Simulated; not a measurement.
**InNi3N: a trial structure relaxed**

Aim: relax InNi3N from this start, structure listed in a database for this formula (Pm-3m, No. 221), and see where it ends.

Computed with an electronic-structure code (DFT PBE, scalar-relativistic, plane waves, PAW, unless a step's input says otherwise).

### Step 1. The structure to begin with

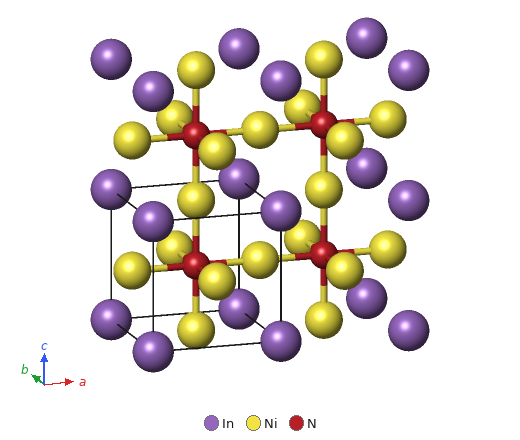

The starting structure, seen slightly off an axis (indium purple, nickel yellow, nitrogen red). 2×1×2 cells are drawn. Atoms on the faces are drawn again on the opposite ones.

Coordinates:

```
CELL_PARAMETERS angstrom
3.83986 0.00000 0.00000
0.00000 3.83986 0.00000
0.00000 0.00000 3.83986
ATOMIC_POSITIONS crystal
In 0.00000 0.00000 0.00000
Ni 0.50000 0.50000 0.00000
Ni 0.50000 0.00000 0.50000
Ni 0.00000 0.50000 0.50000
N 0.50000 0.50000 0.50000
```

### Step 2. Quick check of gap, pressure and forces

input.yaml

```yaml
crystal:
  lattice:
    - [3.83985571, 0.0, 0.0]
    - [0.0, 3.83985571, 0.0]
    - [0.0, 0.0, 3.83985571]
  atoms:
    - { symbol: In, position: [0.0, 0.0, 0.0] }
    - { symbol: Ni, position: [0.5, 0.5, 0.0], spin: 2.0 }
    - { symbol: Ni, position: [0.5, 0.0, 0.5], spin: 2.0 }
    - { symbol: Ni, position: [0.0, 0.5, 0.5], spin: 2.0 }
    - { symbol: "N", position: [0.5, 0.5, 0.5] }
basis:
  ecutwfc: 420
kpoints:
  mp_grid: { grid: [6, 6, 6] }
hamiltonian:
  xc: pbe
scf:
  occupations: { method: gaussian, width: 0.1 }
  lower_state_search: "off"
output:
  forces: true
  stress: true
  eigenvalues: true
  populations: true
magnetization:
  spin_polarized: true
```

Launch:

```console
$ dft run input.yaml --threads 1 --pin off --max-ram 2560MiB --backend cpu --events-out ev --progress --plain --runs-dir out
```

Log, shortened:

```text
Warning: RAYON_NUM_THREADS=1 ignored (pool sized by the plan → 1); use --threads N
[...]
Pseudopotentials: kind: paw
Pseudopotential: In, paw, valence charge 13, recommended cutoff 420 eV (normal), In.paw
Pseudopotential: Ni, paw, valence charge 18, recommended cutoff 420 eV (normal), Ni.paw
Pseudopotential: N, paw, valence charge 5, recommended cutoff 420 eV (normal), N.paw
Functional definition: PBE
[...]
Crystal: 5 atoms, lattice volume = 56.617 Å³
Basis set: ecut = 420 eV, 1141 PW (Γ), exchange–correlation on 54×54×54 points (8 copies of the dense FFT grid, shifted against one another)
Bands: 47, of which v1, the nominal top of the filled ones, is band 36 counted from 1 (35 counted from 0)
Symmetry: 48 space group operations
Space group: Pm-3m (ITA 221), of the structure as read, at distance tolerance 3.8e-5 Å
Magnetic group: BNS 221.92 (UNI 1594), of the structure as read, at distance tolerance 3.8e-5 Å
k-points: 20 of 216
[...]
Starting moments: Σ|m| = 6 μB on 3 of 5 sites
[...]
SCF iter   1: F=—  HF=-23502.789770 eV  |F-HF|=—  |Δ(HF+E_count)|=         —  Δρ=2.80e-1 (↑7.56e-2 ↓2.80e-1)  dr2=2.00e1  dr2_m=1.50e1  M=0.854 μB ∫|m|=1.321 μB  β_m=0.30  ethr=3.10e-3  ⟨swp⟩=6.2  Hψ=6539  notcnv=0  defer=11
[...]
spin=Collinear: Kerker preconditioning applied to the charge; magnetization (m = ρ↑ − ρ↓) channel mixes plain (no charge-response kernel on spin).
[...]
WARN: the starting moments were not kept: the SCF closed with an absolute magnetisation of 4.3e-6 μB, where they sum to 6 μB in size (3 sites). That is at most 0.1 of that sum. Measured as dr2_m measures the in/out step, that magnetisation stands 5.9e-12 eV from none, at or under the [...]
SCF converged after 14 iterations
Magnetization: -0.0000 μB (36.0000 up, 36.0000 down)
Absolute magnetization: 0.0000 μB (∫|ρ↑−ρ↓|, with the PAW one-centre terms)
Spin contamination: 0.0000 ħ² per cell (⟨S²⟩ above its minimum at these occupations)
Per-site moments (μB) at R_I (Å): [(-1.3154799670847174e-7, 1.1200150546690402), (-4.036704308699846e-7, 0.7919702401875001), (-4.0367043103218444e-7, 0.7919702401875001), (-4.036704306686967e-7, 0.7919702401875001), (-1.5457831661622468e-6, 0.7919702401875001)]
Free energy (F): -23501.322125 eV
[...]
E sigma→0 (E₀):  -23501.314903 eV
Entropy (-TS):   -0.014445 eV (-2.889 meV/atom)
Fermi energy:    17.347092 eV
[...]
--- Forces (eV/Å), atoms counted from 1 ---
  atom   1  In    -0.00000000     0.00000000     0.00000000
  atom   2  Ni     0.00000000     0.00000000     0.00000000
  atom   3  Ni    -0.00000000    -0.00000000    -0.00000000
  atom   4  Ni     0.00000000     0.00000000     0.00000000
  atom   5  N      0.00000000    -0.00000000     0.00000000
[...]
--- Stress (GPa, compression-positive) ---
        5.648199       0.000000       0.000000
        0.000000       5.648199       0.000000
        0.000000       0.000000       5.648199
  P = ⅓ Tr σ = 5.6482 GPa (56.482 kbar)
--- Band table (eV; the first three rows and the last of 40) ---
[...]
--- Löwdin populations: 5 sites ---
  site symbol       q [e]    m [muB]
     0     In     13.6516    -0.0000
     1     Ni     17.3706    -0.0000
     2     Ni     17.3706    -0.0000
     3     Ni     17.3706    -0.0000
     4      N      5.8592    -0.0000
  spilling = 0.005243 (of n_electrons = 72.000000)
```

It took 11 s on 1 thread of Arm Neoverse V2, shared host; peak memory 0.37 GiB.

Site by site:

| atom | Löwdin electrons |
| --- | --- |
| In1 | 13.65 |
| Ni2 | 17.37 |
| Ni3 | 17.37 |
| Ni4 | 17.37 |
| N5 | 5.86 |

The Löwdin counts miss 0.38 of the 72 electrons, which the atomic orbitals do not span, so they are no charges.

From the probe: pressure 5.6 GPa, largest force 0.00 eV/Å, gap on this mesh none (metal). With stress or forces this large, a rough relaxation on a coarse mesh goes ahead of the careful one.

### Step 3. Coarse relaxation

input.yaml

```yaml
crystal:
  lattice:
    - [3.83985571, 0.0, 0.0]
    - [0.0, 3.83985571, 0.0]
    - [0.0, 0.0, 3.83985571]
  atoms:
    - { symbol: In, position: [0.0, 0.0, 0.0] }
    - { symbol: Ni, position: [0.5, 0.5, 0.0] }
    - { symbol: Ni, position: [0.5, 0.0, 0.5] }
    - { symbol: Ni, position: [0.0, 0.5, 0.5] }
    - { symbol: "N", position: [0.5, 0.5, 0.5] }
basis:
  ecutwfc: 420
kpoints:
  mp_grid: { grid: [4, 4, 4] }
hamiltonian:
  xc: pbe
scf:
  occupations: { method: gaussian, width: 0.1 }
  lower_state_search: "off"
output:
  forces: true
  stress: true
  eigenvalues: true
relax:
  adjacent_minimum: "off"
  f_tol: 0.04
  max_steps: 70
  cell: { stress_tol: 0.4 }
```

Launch:

```console
$ dft run input.yaml --threads 1 --pin off --max-ram 2560MiB --backend cpu --events-out ev --progress --plain --runs-dir out
```

Log:

```text
Warning: RAYON_NUM_THREADS=1 ignored (pool sized by the plan → 1); use --threads N
Engine: dft, aarch64-unknown-linux-gnu
[... 5 set-up lines as earlier in the session ...]
  parameter kappa = 0.804
  parameter beta = 0.06672455060314922
  exchange = pbe_x(kappa = kappa, mu = beta*pi^2/3)
  correlation = pbe_c(beta = beta)
Crystal: 5 atoms, lattice volume = 56.617 Å³
Basis set: ecut = 420 eV, 1141 PW (Γ), exchange–correlation on 54×54×54 points (8 copies of the dense FFT grid, shifted against one another)
Bands: 44, of which v1, the nominal top of the filled ones, is band 36 counted from 1 (35 counted from 0)
[... 2 set-up lines as earlier in the session ...]
k-points: 10 of 64
Non-local potential: In, projectors of the file, l = 0: 2, l = 1: 2, l = 2: 2, l = 3: 2
Non-local potential: Ni, projectors of the file, l = 0: 3, l = 1: 2, l = 2: 3, l = 3: 1
Non-local potential: N, projectors of the file, l = 0: 2, l = 1: 2, l = 2: 1
PAW form: soft (Blöchl's): semilocal exchange-correlation on the pseudo side does not see the compensation charge
PAW one-centre angular grid: In, 590 points (default); XC on 64 Gauss nodes
PAW one-centre angular grid: Ni, 590 points (default); XC on 64 Gauss nodes
PAW one-centre angular grid: N, 110 points (default); XC on 64 Gauss nodes
Initial density: superposition of atomic densities (neutral atoms: chi_scale 0, normalization atom), corrected by the library's trained network
Initial wavefunctions: pseudopotential atomic-orbital guess
Functional: x = pbe(κ = 0.804, μ = 0.2195149727645171), c = pbe(β = 0.06672455060314922)
SCF iter   1: F=—  HF=-23501.340632 eV  |F-HF|=—  |Δ(HF+E_count)|=         —  Δρ=7.70e-3  dr2=2.08e-2  ethr=1.77e-3  ⟨swp⟩=6.6  Hψ=1597  notcnv=0  defer=4
preconditioner: auto → Kerker (q_TF=auto, 2.840 Å⁻¹)  [metal: Δε(μ)=0.063 eV  Ē_g=10.900 eV  σ=0.100 eV  W_gap=0.34  n_scr=26 (ndim 8)  ℏωp=34.2 eV  f_vac=0.000  D(μ)=2.92/eV (n_scr^D=26)]
SCF iter   2: F=—  HF=-23501.337578 eV  |F-HF|=—  |Δ(HF+E_count)|=   3.05e-3  Δρ=3.86e-3  dr2=6.42e-3  ethr=2.89e-5  ⟨swp⟩=2.0  Hψ=722  notcnv=0  defer=4
SCF iter   3: F=—  HF=-23501.335939 eV  |F-HF|=—  |Δ(HF+E_count)|=   1.64e-3  Δρ=1.13e-3  dr2=1.27e-3  ethr=8.92e-6  ⟨swp⟩=1.9  Hψ=479  notcnv=0  defer=4
SCF iter   4: F=—  HF=-23501.335674 eV  |F-HF|=—  |Δ(HF+E_count)|=   2.64e-4  Δρ=4.32e-4  dr2=1.89e-4  ethr=1.77e-6  ⟨swp⟩=2.1  Hψ=504  notcnv=0  defer=4
SCF iter   5: F=—  HF=-23501.335600 eV  |F-HF|=—  |Δ(HF+E_count)|=   7.45e-5  Δρ=1.09e-4  dr2=5.83e-6  ethr=2.63e-7  ⟨swp⟩=2.3  Hψ=566  notcnv=0  defer=4
SCF iter   6: F=—  HF=-23501.335687 eV  |F-HF|=—  |Δ(HF+E_count)|=   8.72e-5  Δρ=2.64e-5  dr2=3.70e-7  ethr=8.10e-9  ⟨swp⟩=2.0  Hψ=677  notcnv=0  defer=4
SCF iter   7: F=-23501.335687 eV  HF=-23501.335687 eV  |F-HF|=9.79e-8  |Δ(HF+E_count)|=  5.49e-10  Δρ=1.42e-5  dr2=8.28e-8  ethr=1.39e-10  ⟨swp⟩=8.7  Hψ=2006  notcnv=0
SCF 1 converged in 7 iterations: F = -23501.335687 eV  dr2 = 8.28e-8
relax step   1: F+E_penalty+E_count = -23501.33568674 eV  Δ(F+E_penalty+E_count) = +0.000e0 eV  max|allowed force component| = 4.720e-29 eV/Å  Δτ_max = 0.0000 Å  P = +5.808 GPa  Ω = 56.617 Å³  (7 SCF iters, dr2 threshold 1.00e-7 eV, accepted)
Crystal: 5 atoms, lattice volume = 57.649 Å³
Initial density: handed on by an earlier stage of this run
Initial wavefunctions: those handed on with the density
iter 1 solved again at ethr=2.27e-6 eV; its pass at ethr=3.10e-3 eV (dr2=1.63e-3 eV) is discarded
SCF iter   1: F=—  HF=-23501.359755 eV  |F-HF|=—  |Δ(HF+E_count)|=         —  Δρ=1.65e-3  dr2=1.58e-3  ethr=2.27e-6  ⟨swp⟩=1.8  Hψ=2042  notcnv=0
preconditioner: auto → Kerker (q_TF=auto, 2.831 Å⁻¹)  [metal: Δε(μ)=0.058 eV  Ē_g=10.772 eV  σ=0.100 eV  W_gap=0.31  n_scr=26 (ndim 8)  ℏωp=33.9 eV  f_vac=0.000  D(μ)=3.02/eV (n_scr^D=26)]
SCF iter   2: F=—  HF=-23501.359482 eV  |F-HF|=—  |Δ(HF+E_count)|=   2.73e-4  Δρ=8.65e-4  dr2=5.62e-4  ethr=2.19e-6  ⟨swp⟩=1.1  Hψ=441  notcnv=0
SCF iter   3: F=—  HF=-23501.359338 eV  |F-HF|=—  |Δ(HF+E_count)|=   1.43e-4  Δρ=2.31e-4  dr2=5.79e-5  ethr=7.80e-7  ⟨swp⟩=2.0  Hψ=545  notcnv=0
SCF iter   4: F=—  HF=-23501.359415 eV  |F-HF|=—  |Δ(HF+E_count)|=   7.68e-5  Δρ=1.32e-4  dr2=8.39e-6  ethr=8.05e-8  ⟨swp⟩=2.2  Hψ=541  notcnv=0
iter 5 did not close the SCF: its close was put off for the readings that it lacked (scf_convergence_deferred on its scf_iter line)
SCF iter   5: F=-23501.359412 eV  HF=-23501.359412 eV  |F-HF|=1.81e-7  |Δ(HF+E_count)|=   3.20e-6  Δρ=2.24e-5  dr2=2.90e-7  ethr=1.17e-8  ⟨swp⟩=2.0  Hψ=652  notcnv=0
SCF iter   6: F=-23501.359412 eV  HF=-23501.359412 eV  |F-HF|=1.15e-8  |Δ(HF+E_count)|=   4.19e-8  Δρ=7.44e-6  dr2=2.14e-8  ethr=4.03e-10  ⟨swp⟩=2.9  Hψ=1699  notcnv=0
SCF 2 converged in 6 iterations: F = -23501.359412 eV  dr2 = 2.14e-8
relax step   2: F+E_penalty+E_count = -23501.35941180 eV  Δ(F+E_penalty+E_count) = -2.373e-2 eV  max|allowed force component| = 1.172e-28 eV/Å  Δτ_max = 0.0000 Å  P = +2.144 GPa  Ω = 57.649 Å³  energy of the carried Pulay correction = -1.688e-3 eV  (6 SCF iters, dr2 threshold 5.00e-7 eV, accepted)
Crystal: 5 atoms, lattice volume = 58.271 Å³
iter 1 solved again at ethr=7.27e-7 eV; its pass at ethr=3.10e-3 eV (dr2=5.24e-4 eV) is discarded
SCF iter   1: F=—  HF=-23501.362782 eV  |F-HF|=—  |Δ(HF+E_count)|=         —  Δρ=9.45e-4  dr2=5.21e-4  ethr=7.27e-7  ⟨swp⟩=2.0  Hψ=1953  notcnv=0
preconditioner: auto → Kerker (q_TF=auto, 2.826 Å⁻¹)  [metal: Δε(μ)=0.056 eV  Ē_g=10.692 eV  σ=0.100 eV  W_gap=0.31  n_scr=26 (ndim 8)  ℏωp=33.7 eV  f_vac=0.000  D(μ)=3.03/eV (n_scr^D=26)]
SCF iter   2: F=—  HF=-23501.362697 eV  |F-HF|=—  |Δ(HF+E_count)|=   8.53e-5  Δρ=4.96e-4  dr2=1.87e-4  ethr=7.23e-7  ⟨swp⟩=1.1  Hψ=441  notcnv=0
SCF iter   3: F=—  HF=-23501.362745 eV  |F-HF|=—  |Δ(HF+E_count)|=   4.85e-5  Δρ=1.32e-4  dr2=1.94e-5  ethr=2.59e-7  ⟨swp⟩=2.0  Hψ=559  notcnv=0
SCF iter   4: F=—  HF=-23501.362740 eV  |F-HF|=—  |Δ(HF+E_count)|=   4.90e-6  Δρ=7.52e-5  dr2=2.80e-6  ethr=2.70e-8  ⟨swp⟩=2.1  Hψ=519  notcnv=0
iter 5 did not close the SCF: its close was put off for the readings that it lacked (scf_convergence_deferred on its scf_iter line)
SCF iter   5: F=-23501.362739 eV  HF=-23501.362739 eV  |F-HF|=6.76e-8  |Δ(HF+E_count)|=   1.06e-6  Δρ=1.32e-5  dr2=1.03e-7  ethr=3.89e-9  ⟨swp⟩=2.0  Hψ=629  notcnv=0
SCF iter   6: F=-23501.362739 eV  HF=-23501.362739 eV  |F-HF|=4.54e-9  |Δ(HF+E_count)|=   1.39e-8  Δρ=4.52e-6  dr2=8.22e-9  ethr=1.44e-10  ⟨swp⟩=2.2  Hψ=1554  notcnv=0
SCF 3 converged in 6 iterations: F = -23501.362739 eV  dr2 = 8.22e-9
relax step   3: F+E_penalty+E_count = -23501.36273936 eV  Δ(F+E_penalty+E_count) = -3.328e-3 eV  max|allowed force component| = 8.698e-29 eV/Å  Δτ_max = 0.0000 Å  P = +0.109 GPa  Ω = 58.271 Å³  energy of the carried Pulay correction = -2.690e-3 eV  (6 SCF iters, dr2 threshold 5.00e-7 eV, accepted)
Initial wavefunctions: pseudopotential atomic-orbital guess (no wavefunctions were taken with the density)
iter 1 solved again at ethr=6.30e-8 eV; its pass at ethr=3.10e-3 eV (dr2=4.53e-5 eV) is discarded
SCF iter   1: F=—  HF=-23501.364635 eV  |F-HF|=—  |Δ(HF+E_count)|=         —  Δρ=7.13e-4  dr2=7.24e-6  ethr=6.30e-8  ⟨swp⟩=3.1  Hψ=2768  notcnv=0
preconditioner: auto → Kerker (q_TF=auto, 2.826 Å⁻¹)  [metal: Δε(μ)=0.056 eV  Ē_g=10.689 eV  σ=0.100 eV  W_gap=0.30  n_scr=26 (ndim 8)  ℏωp=33.7 eV  f_vac=0.000  D(μ)=3.03/eV (n_scr^D=26)]
SCF iter   2: F=—  HF=-23501.365294 eV  |F-HF|=—  |Δ(HF+E_count)|=   6.59e-4  Δρ=3.63e-4  dr2=2.02e-6  ethr=1.01e-8  ⟨swp⟩=2.0  Hψ=549  notcnv=0
SCF iter   3: F=—  HF=-23501.365501 eV  |F-HF|=—  |Δ(HF+E_count)|=   2.07e-4  Δρ=1.66e-5  dr2=3.49e-8  ethr=2.80e-9  ⟨swp⟩=2.0  Hψ=563  notcnv=0
SCF iter   4: F=—  HF=-23501.365502 eV  |F-HF|=—  |Δ(HF+E_count)|=   2.19e-7  Δρ=4.00e-6  dr2=4.50e-9  ethr=4.85e-11  ⟨swp⟩=2.1  Hψ=737  notcnv=0
iter 5 did not close the SCF: its close was put off for the readings that it lacked (scf_convergence_deferred on its scf_iter line)
SCF iter   5: F=-23501.365502 eV  HF=-23501.365502 eV  |F-HF|=7.06e-10  |Δ(HF+E_count)|=   9.04e-9  Δρ=1.41e-6  dr2=9.48e-10  ethr=6.25e-12  ⟨swp⟩=2.1  Hψ=763  notcnv=0
SCF iter   6: F=-23501.365502 eV  HF=-23501.365502 eV  |F-HF|=1.09e-10  |Δ(HF+E_count)|=  1.02e-10  Δρ=3.55e-7  dr2=1.06e-10  ethr=1.32e-12  ⟨swp⟩=2.4  Hψ=1300  notcnv=0
SCF 4 converged in 6 iterations: F = -23501.365502 eV  dr2 = 1.06e-10
relax step   4: F+E_penalty+E_count = -23501.36550152 eV  Δ(F+E_penalty+E_count) = -2.762e-3 eV  max|allowed force component| = 7.953e-29 eV/Å  Δτ_max = 0.0000 Å  P = +0.155 GPa  Ω = 58.271 Å³  stress off target by 1.55e-1 GPa  SCF on the basis re-selected at this cell (its energy is not comparable with the rows above)  (6 SCF iters)
basis re-selected at this cell: Δ(F+E_penalty+E_count) = -2.762e-3 eV, ΔP = +0.046 GPa vs the last step (what re-selecting the basis moved, of the pressure what is left beyond the Pulay correction that the steps carried, after the strain that the cell walked since its last selection, with what the two solves' SCF thresholds leave and, on support functions, any second-order correction that the steps lacked; it is no measure of the basis error at this ecutwfc). This SCF's stress stands 1.55e-1 GPa from its target on what of the cell is left free (relax.cell.stress_tol is 4.00e-1 GPa) and its largest allowed force component is 7.95e-29 eV/Å (relax.f_tol is 4.00e-2 eV/Å): within both
SCF converged after 6 iterations
Free energy (F): -23501.365502 eV
Harris-Foulkes:  -23501.365502 eV  (|F-HF|=1.09e-10)
Internal energy: -23501.350361 eV  (E = F + TS)
E sigma→0 (E₀):  -23501.357931 eV
Entropy (-TS):   -0.015141 eV (-3.028 meV/atom)
Fermi energy:    16.958415 eV
--- Per-component energies (eV) ---
  E_band       = -853.096503
  E_kinetic    = 1226.566658
  E_local      = -12600.074262  (includes V_loc(G=0)·N_el)
  E_nonlocal   = 2337.388853
  E_hartree    = 5306.264190
  E_xc         = -528.865466
  E_vxc        = -502.851252  (∫ρ·V_xc dr)
  E_paw        = -9187.047765  (= ΣΔE_a)
  E_vpaw       = -1926.657706  (= ΣTr[D̂ρ^β])
  E_aug_tail   = 0.001932  (compensation charges beyond the density's cutoff)
  E_ewald      = -10055.584500
  E_smearing   = -0.015141  (= −TS)
  E_closure    = -0.000000  (closes the sum)
  Σ components = -23501.365502   (vs F -23501.365502, Δ=0.00e0)
--- Forces (eV/Å), atoms counted from 1 ---
  atom   1  In     0.00000000    -0.00000000    -0.00000000
  atom   2  Ni    -0.00000000    -0.00000000    -0.00000000
  atom   3  Ni     0.00000000     0.00000000    -0.00000000
  atom   4  Ni     0.00000000     0.00000000     0.00000000
  atom   5  N      0.00000000    -0.00000000     0.00000000
  max |Σ_I F_I| component: 6.51e-29 eV/Å
--- Stress (GPa, compression-positive) ---
        0.154534      -0.000000       0.000000
       -0.000000       0.154534       0.000000
        0.000000       0.000000       0.154534
  P = ⅓ Tr σ = 0.1545 GPa (1.545 kbar)
--- Band table (eV; the first three rows and the last of 10) ---
  k-point 0: bands = ["-86.5765", "-86.5673", "-86.5673", "-47.3014", "-47.3014", "-47.3014", "-46.8446", "-46.8446", "-46.8446", "-46.8390", "-46.8390", "-46.8390", "-0.1884", "1.7440", "1.7440", "1.8317", "1.8317", "1.8317", "7.8568", "11.6131", "11.6131", "11.6131", "13.4914", "13.4914", "13.4914", "13.7349", "13.7349", "15.0421", "15.0421", "15.2155", "15.2155", "15.2155", "15.8813", "15.8813", "15.8813", "15.9945", "17.4870", "19.0157", "19.0157", "19.0157", "21.5367", "21.5367", "25.2529", "26.6448"]
  k-point 1: bands = ["-86.5754", "-86.5685", "-86.5673", "-47.3010", "-47.3010", "-47.3008", "-46.8457", "-46.8440", "-46.8440", "-46.8400", "-46.8400", "-46.8392", "0.0273", "1.7564", "1.8051", "1.8240", "1.8240", "1.8358", "7.9873", "10.7222", "11.4498", "11.4498", "13.1801", "13.5424", "13.5933", "13.5933", "14.0362", "14.9336", "15.0285", "15.1019", "15.1019", "15.1368", "15.7920", "15.8817", "15.9252", "15.9252", "17.7808", "17.9727", "19.7104", "19.7104", "21.7595", "23.6184", "24.6922", "25.4447"]
  k-point 2: bands = ["-86.5735", "-86.5704", "-86.5673", "-47.3006", "-47.3006", "-47.3001", "-46.8467", "-46.8426", "-46.8426", "-46.8419", "-46.8419", "-46.8393", "0.2680", "1.7689", "1.8164", "1.8164", "1.8401", "1.8654", "7.8457", "11.2602", "11.3167", "11.3167", "11.4083", "13.5977", "13.5977", "13.5989", "14.5169", "14.7507", "14.9488", "15.0529", "15.0897", "15.0897", "15.4769", "15.8821", "16.0005", "16.0005", "17.7146", "18.0865", "20.4669", "20.4669", "22.6039", "22.7313", "24.4160", "24.4160"]
  k-point 9: bands = ["-86.5704", "-86.5704", "-86.5704", "-47.3499", "-47.2751", "-47.2751", "-46.8647", "-46.8647", "-46.8647", "-46.8210", "-46.8210", "-46.8210", "1.1212", "1.7373", "1.7373", "1.7373", "1.9398", "1.9398", "9.1906", "9.1906", "9.1906", "10.7407", "13.9828", "13.9828", "13.9828", "14.3387", "14.3387", "14.3387", "14.5280", "14.5280", "14.5280", "15.4322", "15.4322", "15.8601", "15.8601", "15.8601", "17.3112", "17.3112", "17.3112", "17.9696", "23.9829", "23.9829", "23.9829", "25.4874"]
--- Relaxed structure (3 steps of the walk, 3 accepted, 1 SCFs on fresh bases) ---
  F+E_penalty+E_count = -23501.36550152 eV   max|allowed force component| = 7.953e-29 eV/Å   (the final SCF, on the basis selected at the relaxed cell)
  cell:  # Å, volume = 58.2705 Å³
    - [3.8768853166804846, 2.808647835564719e-35, -1.6049416203226964e-34]
    - [2.808647835564719e-35, 3.8768853166804846, 0.0]
    - [-9.629649721936178e-35, 0.0, 3.8768853166804846]
  atoms:
    - { symbol: In, position: [2.2400539619209006e-35, 7.314461916286371e-37, 1.5673846963961177e-36] }
    - { symbol: Ni, position: [0.49999999999999994, 0.49999999999999994, -1.5673846963854707e-36] }
    - { symbol: Ni, position: [0.49999999999999994, -1.3584000702929156e-36, 0.49999999999999994] }
    - { symbol: Ni, position: [-2.677615522943938e-36, 0.49999999999999994, 0.49999999999999994] }
    - { symbol: N, position: [0.49999999999999994, 0.49999999999999994, 0.49999999999999994] }
```

Wall time 7.5 s (1 thread of Arm Neoverse V2, shared host); peak memory 0.3 GiB.

Step by step:

```csv
step,E - E(step 1) (eV/cell),largest force component (eV/Å),pressure (GPa),volume (Å³)
1,0.0000,0.0000,5.81,56.62
2,-0.0237,0.0000,2.14,57.65
3,-0.0271,0.0000,0.11,58.27
4,-0.0298,0.0000,0.15,58.27
```

Step 1 is the start. Step 4 repeats the geometry before it on a plane-wave basis chosen anew for that cell, so its energy need not be comparable with the rows above.

|  | before | after | change |
| --- | --- | --- | --- |
| a (Å) | 3.840 | 3.877 | +1.0 % |
| b (Å) | 3.840 | 3.877 | +1.0 % |
| c (Å) | 3.840 | 3.877 | +1.0 % |
| volume (Å³/atom) | 11.32 | 11.65 | +2.9 % |
| shortest distance (Å) | 1.920 | 1.938 | +1.0 % |
| space group (0.01 Å) | Pm-3m | Pm-3m | same |

The run keeps the 48 symmetry operations of the start, so it could not have lowered the symmetry.

(Continued in part 2 of 2.)
